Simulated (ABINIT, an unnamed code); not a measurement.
# MoP (P-6m2): phonons by linear response, part 3 of 4

Aim: the phonon dispersion of MoP (P-6m2), checked by a second program.

ABINIT 10.8.3; DFT PBE, scalar-relativistic, plane waves, PseudoDojo norm-conserving pseudopotentials.

So far. Step 4 (Ground state): The cell stands at -0.41 GPa: the relaxation ran with a smoothed and higher cutoff and on another k mesh. Step 5 (Zone-centre response): The acoustic modes at Γ come out as far as 4.2 cm⁻¹ from zero, where they should vanish, a small numerical error. The relaxed cell has a = 3.243, c = 3.195 Å (conventional setting).

### Step 7. Dispersion

anaddb transforms the dynamical matrices to force constants and back along the path; points of the mesh come back as solved, but for the sum rule and, in polar crystals, the LO-TO term at Γ; the rest is interpolation.

Input file anaddb.abi:

```
ddb_filepath "all_DDB"
output_file "anaddb.abo"
outdata_prefix "anaddb"
ifcflag 1
ngqpt 2 2 2
nqshft 1
q1shft 0.0 0.0 0.0
asr 1
chneut 0
dipdip 0
dipquad 0
quadquad 0
enunit 0
eivec 0
nph1l 93
qph1l 
    0.0 0.0 0.0 1.0
    0.05 0.0 0.0 1.0
    0.1 0.0 0.0 1.0
    0.15 0.0 0.0 1.0
    0.2 0.0 0.0 1.0
    0.25 0.0 0.0 1.0
    0.3 0.0 0.0 1.0
    0.35 0.0 0.0 1.0
    0.4 0.0 0.0 1.0
    0.45 0.0 0.0 1.0
    0.5 0.0 0.0 1.0
    0.48333333 0.03333333 0.0 1.0
    0.46666667 0.06666667 0.0 1.0
    0.45 0.1 0.0 1.0
    0.43333333 0.13333333 0.0 1.0
    0.41666667 0.16666667 0.0 1.0
    0.4 0.2 0.0 1.0
    0.38333333 0.23333333 0.0 1.0
    0.36666667 0.26666667 0.0 1.0
    0.35 0.3 0.0 1.0
    0.33333333 0.33333333 0.0 1.0
    0.3 0.3 0.0 1.0
    0.26666667 0.26666667 0.0 1.0
    0.23333333 0.23333333 0.0 1.0
    0.2 0.2 0.0 1.0
    0.16666667 0.16666667 0.0 1.0
    0.13333333 0.13333333 0.0 1.0
    0.1 0.1 0.0 1.0
    0.06666667 0.06666667 0.0 1.0
    0.03333333 0.03333333 0.0 1.0
    0.0 0.0 0.0 1.0
    0.0 0.0 0.05 1.0
    0.0 0.0 0.1 1.0
    0.0 0.0 0.15 1.0
    0.0 0.0 0.2 1.0
    0.0 0.0 0.25 1.0
    0.0 0.0 0.3 1.0
    0.0 0.0 0.35 1.0
    0.0 0.0 0.4 1.0
    0.0 0.0 0.45 1.0
    0.0 0.0 0.5 1.0
    0.05 0.0 0.5 1.0
    0.1 0.0 0.5 1.0
    0.15 0.0 0.5 1.0
    0.2 0.0 0.5 1.0
    0.25 0.0 0.5 1.0
    0.3 0.0 0.5 1.0
    0.35 0.0 0.5 1.0
    0.4 0.0 0.5 1.0
    0.45 0.0 0.5 1.0
    0.5 0.0 0.5 1.0
    0.48333333 0.03333333 0.5 1.0
    0.46666667 0.06666667 0.5 1.0
    0.45 0.1 0.5 1.0
    0.43333333 0.13333333 0.5 1.0
    0.41666667 0.16666667 0.5 1.0
    0.4 0.2 0.5 1.0
    0.38333333 0.23333333 0.5 1.0
    0.36666667 0.26666667 0.5 1.0
    0.35 0.3 0.5 1.0
    0.33333333 0.33333333 0.5 1.0
    0.3 0.3 0.5 1.0
    0.26666667 0.26666667 0.5 1.0
    0.23333333 0.23333333 0.5 1.0
    0.2 0.2 0.5 1.0
    0.16666667 0.16666667 0.5 1.0
    0.13333333 0.13333333 0.5 1.0
    0.1 0.1 0.5 1.0
    0.06666667 0.06666667 0.5 1.0
    0.03333333 0.03333333 0.5 1.0
    0.0 0.0 0.5 1.0
    0.5 0.0 0.5 1.0
    0.5 0.0 0.45 1.0
    0.5 0.0 0.4 1.0
    0.5 0.0 0.35 1.0
    0.5 0.0 0.3 1.0
    0.5 0.0 0.25 1.0
    0.5 0.0 0.2 1.0
    0.5 0.0 0.15 1.0
    0.5 0.0 0.1 1.0
    0.5 0.0 0.05 1.0
    0.5 0.0 0.0 1.0
    0.33333333 0.33333333 0.5 1.0
    0.33333333 0.33333333 0.45 1.0
    0.33333333 0.33333333 0.4 1.0
    0.33333333 0.33333333 0.35 1.0
    0.33333333 0.33333333 0.3 1.0
    0.33333333 0.33333333 0.25 1.0
    0.33333333 0.33333333 0.2 1.0
    0.33333333 0.33333333 0.15 1.0
    0.33333333 0.33333333 0.1 1.0
    0.33333333 0.33333333 0.05 1.0
    0.33333333 0.33333333 0.0 1.0
```

Input file mrgddb.in:

```
all_DDB
merged
4
dfpt_gammao_DDB
dfpt_qo_DS1_DDB
dfpt_qo_DS2_DDB
dfpt_qo_DS3_DDB
```

Launch:

```console
> mrgddb < mrgddb.in > mrgddb.log
> OMP_NUM_THREADS=1 anaddb anaddb.abi > anaddb.log
```

anaddb.abo, the main output file:

```text
[banners, grids, parts of the stress and lines that vanish by symmetry left out]
-outvars_anaddb: echo values of input variables ----------------------

 Flags :
[...]
Phonon wavevector (reduced coordinates) :  0.00000  0.00000  0.00000
 Phonon energies in Hartree :
[...]
Phonon frequencies in cm-1    :
-  0.000000E+00  0.000000E+00  0.000000E+00  3.883709E+02  3.993689E+02
-  3.993689E+02
[...]
Phonon wavevector (reduced coordinates) :  0.05000  0.00000  0.00000
 Phonon energies in Hartree :
[...]
Phonon frequencies in cm-1    :
-  1.845603E+01  2.797771E+01  3.654764E+01  3.875061E+02  3.987749E+02
-  4.000579E+02
[...]
Phonon wavevector (reduced coordinates) :  0.10000  0.00000  0.00000
 Phonon energies in Hartree :
[...]
Phonon frequencies in cm-1    :
-  3.655390E+01  5.550479E+01  7.205511E+01  3.849511E+02  3.970370E+02
-  4.020760E+02
[...]
Phonon wavevector (reduced coordinates) :  0.15000  0.00000  0.00000
 Phonon energies in Hartree :
[...]
Phonon frequencies in cm-1    :
-  5.393131E+01  8.212969E+01  1.055257E+02  3.808255E+02  3.942873E+02
-  4.052764E+02
[...]
Phonon wavevector (reduced coordinates) :  0.20000  0.00000  0.00000
 Phonon energies in Hartree :
[...]
Phonon frequencies in cm-1    :
-  7.021733E+01  1.073937E+02  1.360509E+02  3.753353E+02  3.907431E+02
-  4.094143E+02
[...]
Phonon wavevector (reduced coordinates) :  0.25000  0.00000  0.00000
 Phonon energies in Hartree :
[...]
Phonon frequencies in cm-1    :
-  8.502810E+01  1.308128E+02  1.628555E+02  3.687869E+02  3.867014E+02
-  4.141489E+02
  Phonon wavevector (reduced coordinates) :  0.30000  0.00000  0.00000
 Phonon energies in Hartree :
[...]
Phonon frequencies in cm-1    :
-  9.796501E+01  1.518411E+02  1.853346E+02  3.616155E+02  3.825280E+02
-  4.190508E+02
  Phonon wavevector (reduced coordinates) :  0.35000  0.00000  0.00000
 Phonon energies in Hartree :
[...]
Phonon frequencies in cm-1    :
-  1.086202E+02  1.698107E+02  2.030726E+02  3.544326E+02  3.786371E+02
-  4.236263E+02
  Phonon wavevector (reduced coordinates) :  0.40000  0.00000  0.00000
 Phonon energies in Hartree :
[...]
Phonon frequencies in cm-1    :
-  1.165963E+02  1.838656E+02  2.158307E+02  3.480759E+02  3.754547E+02
-  4.273668E+02
  Phonon wavevector (reduced coordinates) :  0.45000  0.00000  0.00000
 Phonon energies in Hartree :
[...]
Phonon frequencies in cm-1    :
-  1.215457E+02  1.929692E+02  2.235041E+02  3.435850E+02  3.733633E+02
-  4.298211E+02
  Phonon wavevector (reduced coordinates) :  0.50000  0.00000  0.00000
 Phonon energies in Hartree :
[...]
Phonon frequencies in cm-1    :
-  1.232249E+02  1.961449E+02  2.260630E+02  3.419455E+02  3.726333E+02
-  4.306766E+02
  Phonon wavevector (reduced coordinates) :  0.48333  0.03333  0.00000
 Phonon energies in Hartree :
[...]
Phonon frequencies in cm-1    :
-  1.247648E+02  1.964092E+02  2.260085E+02  3.418120E+02  3.728831E+02
-  4.302721E+02
  Phonon wavevector (reduced coordinates) :  0.46667  0.06667  0.00000
 Phonon energies in Hartree :
[...]
Phonon frequencies in cm-1    :
-  1.291537E+02  1.971853E+02  2.258481E+02  3.414181E+02  3.736237E+02
-  4.290800E+02
  Phonon wavevector (reduced coordinates) :  0.45000  0.10000  0.00000
 Phonon energies in Hartree :
[...]
Phonon frequencies in cm-1    :
-  1.357762E+02  1.984233E+02  2.255927E+02  3.407844E+02  3.748286E+02
-  4.271655E+02
[...]
Phonon wavevector (reduced coordinates) :  0.10000  0.00000  0.50000
 Phonon energies in Hartree :
[...]
Phonon frequencies in cm-1    :
-  1.935385E+02  1.958617E+02  2.609748E+02  2.995187E+02  3.119965E+02
-  4.309787E+02
  Phonon wavevector (reduced coordinates) :  0.15000  0.00000  0.50000
 Phonon energies in Hartree :
[...]
Phonon frequencies in cm-1    :
-  1.925696E+02  1.978418E+02  2.541329E+02  3.047417E+02  3.250637E+02
-  4.271067E+02
  Phonon wavevector (reduced coordinates) :  0.20000  0.00000  0.50000
 Phonon energies in Hartree :
[...]
Phonon frequencies in cm-1    :
-  1.908917E+02  2.003089E+02  2.485484E+02  3.111981E+02  3.384114E+02
-  4.223807E+02
  Phonon wavevector (reduced coordinates) :  0.25000  0.00000  0.50000
 Phonon energies in Hartree :
[...]
Phonon frequencies in cm-1    :
-  1.883791E+02  2.030088E+02  2.442736E+02  3.182021E+02  3.511895E+02
-  4.173667E+02
  Phonon wavevector (reduced coordinates) :  0.30000  0.00000  0.50000
 Phonon energies in Hartree :
[...]
Phonon frequencies in cm-1    :
-  1.851057E+02  2.056732E+02  2.411693E+02  3.250553E+02  3.626927E+02
-  4.126186E+02
  Phonon wavevector (reduced coordinates) :  0.35000  0.00000  0.50000
 Phonon energies in Hartree :
[...]
Phonon frequencies in cm-1    :
-  1.814284E+02  2.080475E+02  2.390370E+02  3.311159E+02  3.723152E+02
-  4.085877E+02
[...]
Phonon wavevector (reduced coordinates) :  0.33333  0.33333  0.05000
 Phonon energies in Hartree :
[...]
Phonon frequencies in cm-1    :
-  1.786813E+02  2.101829E+02  2.220195E+02  3.373557E+02  3.864018E+02
-  4.089468E+02
  Phonon wavevector (reduced coordinates) :  0.33333  0.33333  0.00000
 Phonon energies in Hartree :
[...]
Phonon frequencies in cm-1    :
-  1.778790E+02  2.091244E+02  2.242818E+02  3.350186E+02  3.866372E+02
-  4.100606E+02
-
```

Read from the output:

```yaml
lowest_frequency_on_the_path: 0 cm⁻¹
```

Anaddb. The phonon branches at the labelled points (cm⁻¹):

| point | branch 1 | branch 2 | branch 3 | branch 4 | branch 5 | branch 6 |
| --- | --- | --- | --- | --- | --- | --- |
| Γ | 0 | 0 | 0 | 388 | 399 | 399 |
| M | 123 | 196 | 226 | 342 | 373 | 431 |
| K | 178 | 209 | 224 | 335 | 387 | 410 |
| Γ | 0 | 0 | 0 | 388 | 399 | 399 |
| A | 194 | 194 | 273 | 295 | 295 | 434 |
| L | 175 | 212 | 237 | 340 | 386 | 403 |
| H | 161 | 221 | 232 | 354 | 387 | 399 |
| A | 194 | 194 | 273 | 295 | 295 | 434 |
| jump to L | 175 | 212 | 237 | 340 | 386 | 403 |
| M | 123 | 196 | 226 | 342 | 373 | 431 |
| jump to H | 161 | 221 | 232 | 354 | 387 | 399 |
| K | 178 | 209 | 224 | 335 | 387 | 410 |

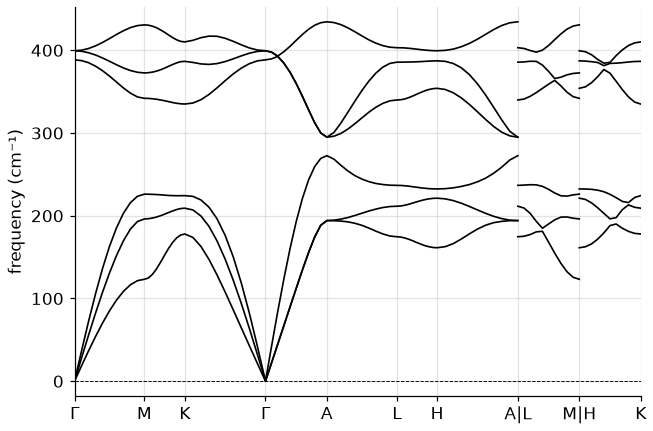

Phonon branches along the path.

All branches are real along the path.

### Step 8. Sums over the zone

Sums over the zone need many more wavevectors than were solved, so the interpolation is sampled on a dense mesh.

Input file anaddb.abi:

```
ddb_filepath "all_DDB"
output_file "anaddb.abo"
outdata_prefix "anaddb"
ifcflag 1
ngqpt 2 2 2
nqshft 1
q1shft 0.0 0.0 0.0
asr 1
chneut 0
dipdip 0
dipquad 0
quadquad 0
prtdos 2
ng2qpt 16 16 14
dosdeltae 4.5563e-06
ntemper 11
temperinc 100.0
tempermin 0.0
```

Launch:

```console
> OMP_NUM_THREADS=1 anaddb anaddb.abi > anaddb.log
```

anaddb.abo, the main output file:

```text
-outvars_anaddb: echo values of input variables ----------------------

 Flags :
     ifcflag         1
 Miscellaneous information :
         asr         1
      chneut         0
 Interatomic Force Constants Inputs :
      dipdip         0
     dipquad         0
    quadquad         0
      ifcana         0
      ifcout         0
 Description of grid 1 :
        brav         1
       ngqpt         2         2         2
      nqshft         1
      q1shft
                     0.00000000E+00  0.00000000E+00  0.00000000E+00
 Phonon DOS information :
   dosdeltae  4.55630000E-06
    dossmear  4.55633525E-06
 Description of grid 2 (Fourier interp. or BZ sampling):
      ng2qpt        16        16        14
      ngrids         4
      q2shft         0.00000000E+00  0.00000000E+00  0.00000000E+00

================================================================================

 read the DDB information and perform some checks

  ==== Info on the Cryst% object ====
 Real(R)+Recip(G) space primitive vectors, cartesian coordinates (Bohr,Bohr^-1):
 R(1)=  6.1289669  0.0000000  0.0000000  G(1)=  0.1631596  0.0942003  0.0000000
 R(2)= -3.0644834  5.3078410  0.0000000  G(2)=  0.0000000  0.1884005  0.0000000
 R(3)=  0.0000000  0.0000000  6.0384326  G(3)=  0.0000000  0.0000000  0.1656059
 Unit cell volume ucvol=  1.9643976E+02 bohr^3
 Angles (23,13,12)=  9.00000000E+01  9.00000000E+01  1.20000000E+02 degrees
 Time-reversal symmetry is present
 Reduced atomic positions [iatom, xred, symbol]:
    1)    0.0000000  0.0000000  0.0000000  Mo
    2)    0.3333333  0.6666667  0.5000000   P

 DDB file with 4 blocks has been read.

================================================================================

 Calculation of the interatomic forces

       Homogeneous q point set in the B.Z.
 Grid q points  :        8
  1)   0.00000000E+00  0.00000000E+00  0.00000000E+00
  2)   5.00000000E-01  0.00000000E+00  0.00000000E+00
  3)   0.00000000E+00  5.00000000E-01  0.00000000E+00
  4)   5.00000000E-01  5.00000000E-01  0.00000000E+00
  5)   0.00000000E+00  0.00000000E+00  5.00000000E-01
  6)   5.00000000E-01  0.00000000E+00  5.00000000E-01
  7)   0.00000000E+00  5.00000000E-01  5.00000000E-01
  8)   5.00000000E-01  5.00000000E-01  5.00000000E-01

 The interatomic forces have been obtained

================================================================================

 Calculation of phonon density of states

 Average speed of sound partial sums:     0.2139352931E-02 (at units)
-                                   =           4.6802 [km/s]

 Debye frequency from partial sums:     0.1434463917E-02 (Ha)
-                                 =     0.9438319170E+01 (THz)
-Debye temperature from partial sums:     0.4529678790E+03 (K)

 Average speed of sound:     0.2074691988E-02 (at units)
-                      =           4.5388 [km/s]

 Debye frequency from DOS:     0.1391107915E-02 (Ha)
-                        =     0.9153050382E+01 (THz)
-Debye temperature from DOS:     0.4392771364E+03 (K)

-
```

Numbers from this step:

```
share of modes beyond 3i cm⁻¹ on the dense interpolated mesh : 0
```

The phonon density of states has structure finer than the step of the table below, so its rows give means over 25 cm⁻¹, whole bins alone (the curve runs from -30 to 462 cm⁻¹). Peaks (cm⁻¹: height): 174.0: 0.0474, 222.0: 0.0299, 237.0: 0.0428, 363.0: 0.0430, 378.0: 0.0532, 402.0: 0.0595.

Tetrahedra. Phonon density of states against wavenumber; means over each step:

| wavenumber (cm⁻¹) | phonon density of states (1/cm⁻¹/cell) |
| --- | --- |
| 0 | 6.2e-6 |
| 25 | 1.9e-4 |
| 50 | 9.3e-4 |
| 75 | 0.00227 |
| 100 | 0.00453 |
| 125 | 0.00900 |
| 150 | 0.0144 |
| 175 | 0.0321 |
| 200 | 0.0230 |
| 225 | 0.0228 |
| 250 | 0.0105 |
| 275 | 1.4e-4 |
| 300 | 9.3e-4 |
| 325 | 0.00607 |
| 350 | 0.0288 |
| 375 | 0.0420 |
| 400 | 0.0304 |
| 425 | 0.0117 |

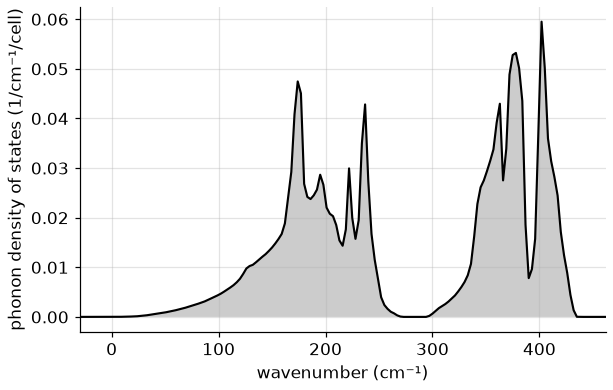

Phonon density of states, plotted against wavenumber.

(Part 3 of 4 ends here.)

[Host names and launcher messages were left out of these logs when they were recorded.]

[Logs are printed without paths, hosts, clocks, repeated set-up lines and the standing remarks that a program may print on its own settings, such as how far it seeks lower states.]

[Hosts, paths, dates, database ids (printed as entryN), source tags and the programs' standing remarks are cut or masked in the printed files.]
